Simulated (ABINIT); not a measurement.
# Bands of Be₃N₂ along high-symmetry lines

Be₃N₂ in the trigonal space group R3m, with a = 2.840 Å and c = 14.599 Å. The plot shows bands calculated in ABINIT with the LDA functional (a plane-wave cutoff of 1034 eV). Dots are the computed points. Zero is the top of the valence band.

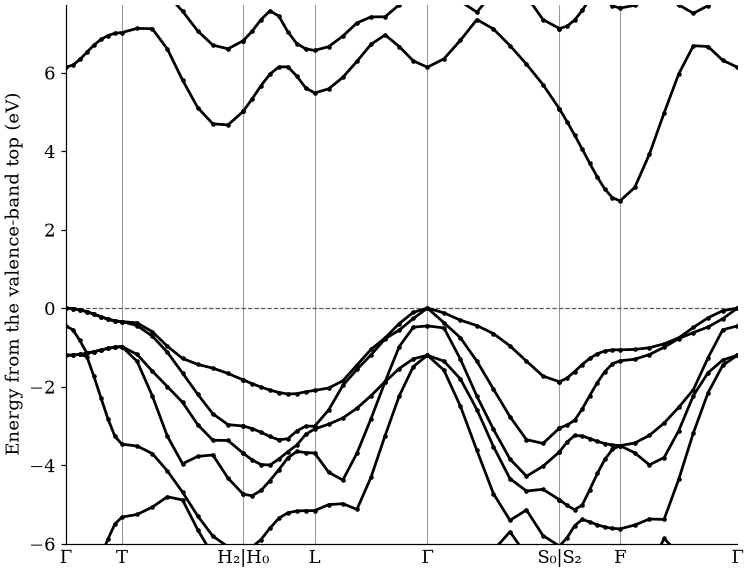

**Where on the path does the valence band peak?** At Γ.

**Where is the bottom of the conduction band?** At F.

**Is the gap on this path direct, and how large is it?** Indirect, 2.73 eV; the smallest vertical gap is 3.79 eV.

Gaps from LDA tend to fall short of measured ones, often by a third or more. The structure is taken as given: this run doesn't tell whether it is the form that the compound takes at room conditions.

Wall times in the study that this comes from, which may hold more runs than are used here (ABINIT, LDA, Be3N2, 5 atoms, cutoff 38 Ha), all on 8 MPI ranks of Arm Neoverse V1, shared host:

| run | k-mesh | wall time |
| --- | --- | --- |
| SCF | 8×8×8 | 32 s |
| bands | – | 13 s |

Each time is that of one step. Some steps read the files of earlier runs, which need not all be listed here.
